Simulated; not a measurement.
# Ti_Al in AlN (P6_3mc), charge 0, part 2 of 2

Wanted: the geometry of Ti_Al at charge 0 in AlN (P6_3mc), and the states that it brings. We take a cell of 72 host atoms with 1 Al taken out and 1 Ti put in.

Plane-wave PAW DFT, r2SCAN; relaxation and single points of a defect supercell.

So far: Set-up; Relaxing the atoms, r2SCAN.

### Step 3. Single point

Level of this step: plane-wave PAW DFT, r2SCAN; single point of a neutral defect supercell on the structure relaxed with r2SCAN; PAW set soft_1.

Defect states can disperse in a cell of this size, so the energy is taken again at a 2×2×2 shifted mesh, on the relaxed structure. This run also reports how far each state near the gap is spread, and the spin density at the nuclei.

The sampling is now a 2×2×2 shifted mesh.

q0_M1.point/input.yaml reads:

```yaml
crystal:
  checkpoint: "../q0_M1.relax.run"
  host: checkpoint
basis:
  ecutwfc: 500
  xc_grid: 2
hamiltonian:
  xc: r2scan
  pseudopotentials: { kind: paw, paw: { folder: soft_1 } }
kpoints:
  mp_grid: { grid: [2, 2, 2], shift: [0.5, 0.5, 0.5] }
magnetization:
  spin_polarized: true
  initial_magnetization: 1
  spin_locking: { lock_magnetization: hard }
scf:
  occupations: { method: fermi_dirac, width: 0.01 }
  max_iter: 100
output:
  forces: true
  eigenvalues: true
  charged_corrections:
    epsilon: [4.49, 4.49, 4.72]
    static_epsilon: [8.15, 8.15, 9.65]
    defect_position: [0.444444, 0.555556, 0.499602]
  eigenstates: { localisation: true }
  populations: true
  efg: {}
  band_densities: [{ bands: [v1, v1] }, { bands: [c1, c1] }]
  write_density: true
  write_potential: true
  volumetric_format: npy
checkpoint:
  read: "../q0_M1.relax.run"
  write: "../q0_M1.point.run"
  compress: false
  write_wavefunctions: false
  write_every: 100000
```

Launch:

```
$ dft run input.yaml --threads 4 --pin off --max-ram 7536MiB --backend cpu --events-out ev --progress --plain --runs-dir out
```

Numbers of over 12 decimals in the logs are rounded to 6 here.

Output:

```text
[...]
crystal.checkpoint: the structure is that of <dir>, a `relax` run, at its step 7: its result, under r2scan at a charge of 0 e; 72 atoms read, 1 with a starting moment; crystal.structure_sha256 for this input is
[...]
Crystal: 72 atoms, lattice volume = 748.907 Å³
Basis set: ecut = 500 eV, 18913 PW (Γ), exchange–correlation on 144×144×150 points (8 copies of the dense FFT grid, shifted against one another)
Bands: 221, of which v1, the nominal top of the filled ones, is band 149 counted from 1 (148 counted from 0)
Symmetry: 1 space group operations
[...]
k-points: 4 of 8 (time reversal used)
[...]
Stability of the state it starts from, as read at its close in the collinear treatment: not read, because the mixer in use, unlike msr1, does not test its closes by its own steps (another_mixer); its run was given moments
Starting moments: Σ|m| = 1 μB on 1 of 72 sites; this step starts from the density that it was given
[...]
SCF iter   9: F=-35387.917437 eV  HF=-35387.917437 eV  |F-HF|=1.20e-9  |Δ(HF+E_count)|=   4.26e-9  Δρ=9.12e-7 (↑9.12e-7 ↓7.91e-7)  dr2=1.29e-8  dr2_τ=1.82e-10  dr2_m=3.22e-10  M=1.000 μB ∫|m|=1.130 μB  ethr=1.11e-11  ⟨swp⟩=5.6  Hψ=6606  notcnv=0
SCF 1 converged in 9 iterations: F = -35387.917437 eV  dr2 = 1.29e-8
[...]
this state was not tested for a lower state beside it, because the mixer in use, unlike msr1, does not test its closes by its own steps (another_mixer; see scf.mixing.algorithm and scf.lower_state_search)
SCF converged after 9 iterations
Magnetization: 1.0000 μB (149.0000 up, 148.0000 down)
Absolute magnetization: 1.1229 μB (∫|ρ↑−ρ↓|, with the PAW one-centre terms)
[...]
Per-site moments (μB) at R_I (Å): [(3.790006305409731e-5, 0.776771), (0.000229726, 0.772662), (0.00019663, 0.779518), [... 69 left out ...]
Free energy (F): -35387.917437 eV
[...]
Internal energy: -35387.917437 eV  (E = F + TS)
E sigma→0 (E₀):  -35387.917437 eV
Fermi energy:    10.938529 (↑ 10.938529, ↓ 9.327763) eV
[...]
--- Forces (eV/Å), atoms counted from 1 ---
  atom   1  Al     0.02645739    -0.01380340    -0.02406092
  atom   2  Al     0.00509559     0.00898459    -0.00941719
  [... 8 atoms left out ...]
  atom  11  N      0.06751704    -0.04309472     0.04303175
  [... 1 atom left out ...]
  atom  13  Al     0.02867814    -0.01568272    -0.01453477
  [... 20 atoms left out ...]
  atom  34  Ti    -0.13592086     0.06622976    -0.04486927
  atom  35  N      0.09491920    -0.05000633     0.02335656
  atom  36  N     -0.05113265     0.02969885     0.02829037
  atom  37  Al     0.03205062    -0.01811497    -0.02432272
  [... 2 atoms left out ...]
  atom  40  N     -0.03251843     0.01705502     0.03115190
  atom  41  Al     0.04264264    -0.01229405    -0.03393338
  [... 1 atom left out ...]
  atom  43  N      0.06962891    -0.02922119     0.03873252
  [... 1 atom left out ...]
  atom  45  Al     0.02725395    -0.01640867    -0.01511412
  [... 27 atoms left out ...]
  max |Σ_I F_I| component: 5.57e-3 eV/Å
--- PAW observables at the nuclei: V_zz in 10²¹ V/m², potentials from the cell's mean, atoms counted from 1 ---
  [... 20 lines on atoms farther from the defect left out ...]
  atom  11  N  V_zz =    -1.206196   η = 0.8329   by run symmetry: allowed
            electrostatic potential = -516.959746 V   contact ρ = 1411.448308 e/Å³   contact ρ_s (e/Å³): all electrons -0.025939, valence -0.020612
  [... 2 lines on atoms farther from the defect left out ...]
  atom  13  Al V_zz =    +0.694065   η = 0.8465   by run symmetry: allowed
[...]
atom  34  Ti V_zz =    +6.001770   η = 0.4405   by run symmetry: allowed
[...]
atom  35  N  V_zz =    -1.828549   η = 0.2531   by run symmetry: allowed
[...]
atom  36  N  V_zz =    +0.662880   η = 0.0882   by run symmetry: allowed
[...]
atom  37  Al V_zz =    -0.441729   η = 0.9971   by run symmetry: allowed
[...]
atom  40  N  V_zz =    +0.776918   η = 0.3370   by run symmetry: allowed
[...]
atom  41  Al V_zz =    -0.510378   η = 0.8641   by run symmetry: allowed
[...]
atom  43  N  V_zz =    -1.236521   η = 0.7989   by run symmetry: allowed
[...]
atom  45  Al V_zz =    +0.685243   η = 0.8469   by run symmetry: allowed
[...]
--- Band table (eV; the first three rows and the last of 8) ---
[...]
[... further k-points left out ...]
--- Löwdin populations: 72 sites ---
  site symbol       q [e]    m [muB]
     0     Al      1.8636     0.0003
     1     Al      1.8792     0.0040
  [... 8 atoms left out ...]
    10      N      6.0255     0.0015
  [... 1 atom left out ...]
    12     Al      1.8824     0.0055
  [... 20 atoms left out ...]
    33     Ti     10.8178     0.9356
    34      N      6.0070    -0.0183
    35      N      6.0603    -0.0007
    36     Al      1.8836     0.0034
  [... 2 atoms left out ...]
    39      N      6.0278     0.0032
    40     Al      1.8831     0.0033
  [... 1 atom left out ...]
    42      N      6.0249     0.0009
  [... 1 atom left out ...]
    44     Al      1.8825     0.0055
  [... 27 atoms left out ...]
  spilling = 0.008171 (of n_electrons = 297.000000)
--- Band densities, each state counted as filled ---
  window                                       electrons  max residual (eV)  cut levels
  bands: [v1, v1]                    1.000000 + 1.000000             1.1e-4           0
  bands: [c1, c1]                    1.000000 + 1.000000             1.7e-4           0
```

Wall time 3.4 min (4 threads of Arm Neoverse V1, shared host); peak memory 4.7 GiB; 13 min of CPU time.

The column dr2 measures how far the density is from self-consistency, as an energy; F and HF (Harris–Foulkes) agree once it is small.

Under r2SCAN at a 2×2×2 shifted mesh the largest force component on this structure is 0.14 eV/Å, so it isn't at rest in these settings.

From eigenstates.tsv, first k-point; energies on the run's zero. The participation number counts the atoms that a state is spread over, of 72; bands count from 0.

```tsv
spin	band	energy (eV)	occupation	participation	largest share on	share
down	142	6.458	1.00	44.4	N39	0.04
down	143	6.566	1.00	30.2	N35	0.08
down	144	6.645	1.00	45.7	N27	0.03
down	145	6.699	1.00	41.2	N39	0.05
down	146	6.712	1.00	40.2	N12	0.04
down	147	6.816	1.00	46.4	N68	0.03
down	148	11.874	0.00	2.2	Ti34	0.67
down	149	12.112	0.00	4.5	Ti34	0.46
down	150	12.293	0.00	3.7	Ti34	0.51
down	151	12.576	0.00	5.3	Ti34	0.42
down	152	12.729	0.00	3.3	Ti34	0.54
up	143	6.558	1.00	30.5	N11	0.08
up	144	6.641	1.00	45.8	N39	0.03
up	145	6.688	1.00	41.6	N36	0.05
up	146	6.708	1.00	42.7	N12	0.04
up	147	6.811	1.00	46.4	N51	0.03
up	148	10.560	1.00	1.8	Ti34	0.73
up	149	11.362	0.00	1.9	Ti34	0.72
up	150	11.798	0.00	3.6	Ti34	0.51
up	151	11.966	0.00	3.3	Ti34	0.54
up	152	12.472	0.00	4.5	Ti34	0.46
up	153	13.073	0.00	66.9	Al1	0.03
```

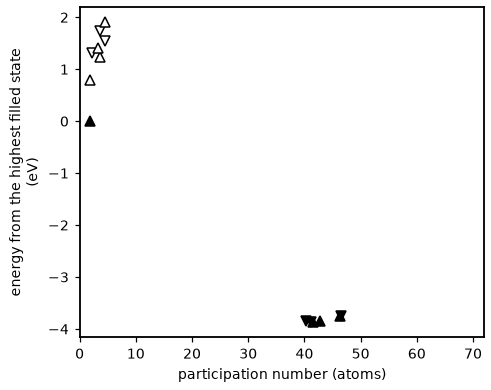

States next to the filling edge at the first k-point: energy against spread. Filled marks are occupied, open marks empty; triangles up and down are the spins.

Under r2SCAN at the first k-point of a 2×2×2 shifted mesh, the highest filled state is spin up, spread over 2 of 72 atoms, and the lowest empty one, 0.80 eV above it, is spin up, spread over 2 of 72 atoms.

Valence electrons by atom (Löwdin), nearest atoms first, with the excess over far atoms of the same element, which can also hold differences between inequivalent host sites (the log counts sites from 0):

```tsv
atom	distance from the centre (Å)	electrons	excess
Ti34	0.11	10.818	-
N40	1.96	6.028	-0.043
N43	2.01	6.025	-0.046
N35	2.01	6.007	-0.063
N11	2.01	6.026	-0.045
N36	3.04	6.060	-0.010
Al45	3.07	1.882	0.019
Al13	3.07	1.882	0.019
```

The largest moments in the atoms' spheres: Ti34 0.61, N35 -0.01, N40 0.01, N11 0.00, N43 0.00, Al13 0.00 μB.

Contact couplings A = (2/3) μ0 ge μB gN μN ρs / (2S h), for each element's most abundant magnetic isotope:

```tsv
atom	isotope	distance from the centre (Å)	contact spin density (e/Å³)	A (MHz)
Ti34	47Ti	0.11	-0.503	18.8
Al9	27Al	3.11	0.108	18.7
Al41	27Al	3.10	0.105	18.1
Al42	27Al	3.13	0.0848	14.6
Al10	27Al	3.13	0.0833	14.4
Al26	27Al	3.14	0.0670	11.6
Al13	27Al	3.07	0.0650	11.2
Al58	27Al	3.14	0.0646	11.2
Al45	27Al	3.07	0.0628	10.8
N35	14N	2.01	-0.0549	-2.6
```

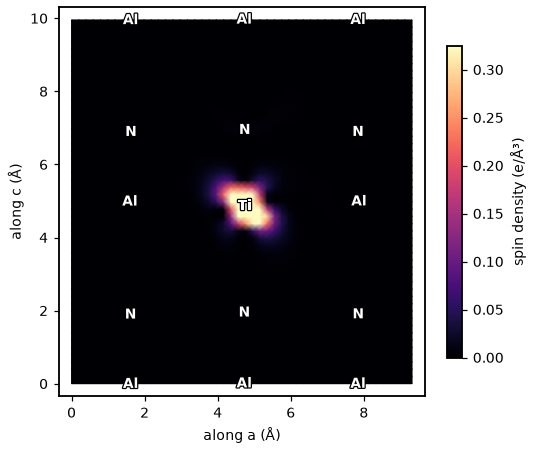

Spin density in the ac plane at fractional y = 0.556, through the centre, with atoms of Al and N and Ti within 0.45 Å of it.

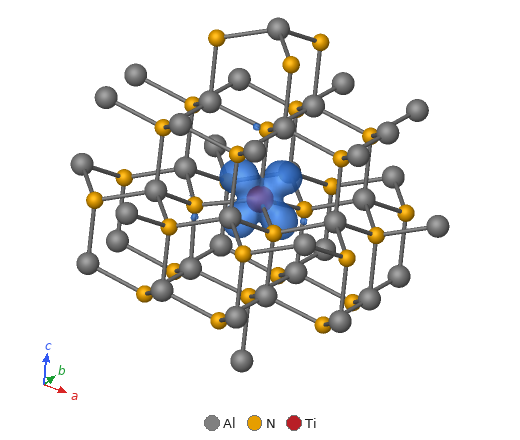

Surface of spin density = 0.036 e/Å³, which holds about 70 % of the integral of its size. Atoms within 5.5 Å of the centre are drawn.

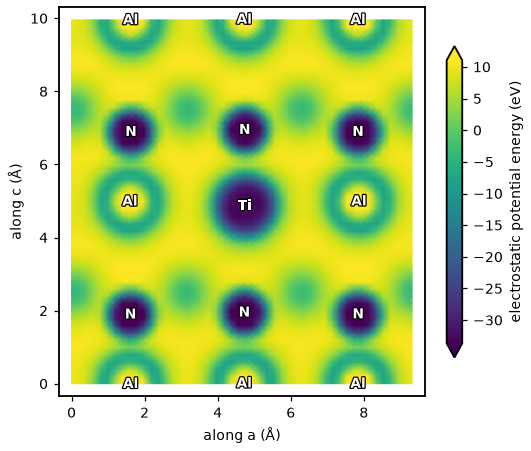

Electrostatic potential energy in the ac plane at fractional y = 0.556, through the centre, with atoms of Al and N and Ti within 0.45 Å of it. With pseudopotentials it is smooth inside the atoms' cores, unlike the true potential.

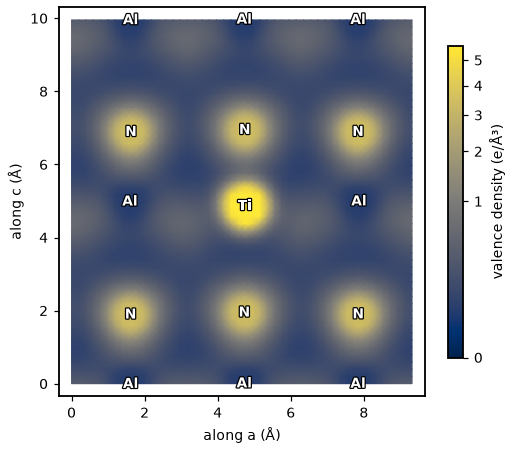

Valence density in the ac plane at fractional y = 0.556, through the centre, with atoms of Al and N and Ti within 0.45 Å of it. It is the smooth field of the valence electrons, not physical close to the nuclei. The colour scale is stretched toward low values.

From the caveats of place-levels on the r2SCAN run of this state at a 2×2×2 shifted mesh, each cut to its opening words:

- charge 0 (1 μB): flagged: stability check not made

### Step 4. Outcome

```yaml
charge: 0
total_moment: 1.00 μB, locked in the input
energy_gained_in_the_first_finished_relaxation_of_this_state_as_set_up: 2.55 eV, from the randomly displaced start
largest_displacement_from_the_ideal_sites: 0.12 Å
neighbours_of_ti34: N 1.94, N 2.00, N 2.00, N 2.07, N 2.93, Al 3.00, Al 3.03, Al 3.03 Å
move_of_ti34_off_its_site: 0.11 Å
highest_filled_state_at_the_first_k_point: spin up, spread over 2 of 72 atoms
lowest_empty_state_at_the_first_k_point: 0.80 eV above it, spin up, spread over 2 of 72 atoms
largest_moment_in_an_atom_s_sphere: 0.61 μB on Ti34
largest_contact_hyperfine_coupling: 18.8 MHz (47Ti, Ti34)
```

What this shows: At charge 0 the cell relaxes by 2.55 eV from its start (a figure that depends in part on that start) in its first finished relaxation; after the last one (r2SCAN) atoms stand up to 0.12 Å from the ideal sites; at the first k-point the highest filled state is spread over 2 of 72 atoms and the lowest empty one lies 0.80 eV above it. place-levels (r2SCAN) holds charge 0 at 1 μB, and puts (+1/0) at 3.27 eV and (0/−1) at 4.48 eV above the valence top, with a gap of 4.88 eV. The energy fell by 2.549 eV from the randomly displaced start; against the sites as typed, N43 ends farthest off, by 0.12 Å, once the mean shift is taken out. What this leaves open: r2SCAN makes the gap too small and tends to spread out bound carriers; force components of up to 0.14 eV/Å remain in a run at the final settings.

[Logs are printed without paths, hosts, clocks, repeated set-up lines and the standing remarks that a program may print on its own settings, such as how far it seeks lower states.]

[Hosts, paths, dates, database ids (printed as entryN), source tags and the programs' standing remarks are cut or masked in the printed files.]

[A defect's name tells the site on which it was built; relaxed atoms can leave that site.]

[For some hosts the program warned that the k-mesh of the response run may be too coarse for force constants and the static dielectric constant; such warnings are not shown here.]
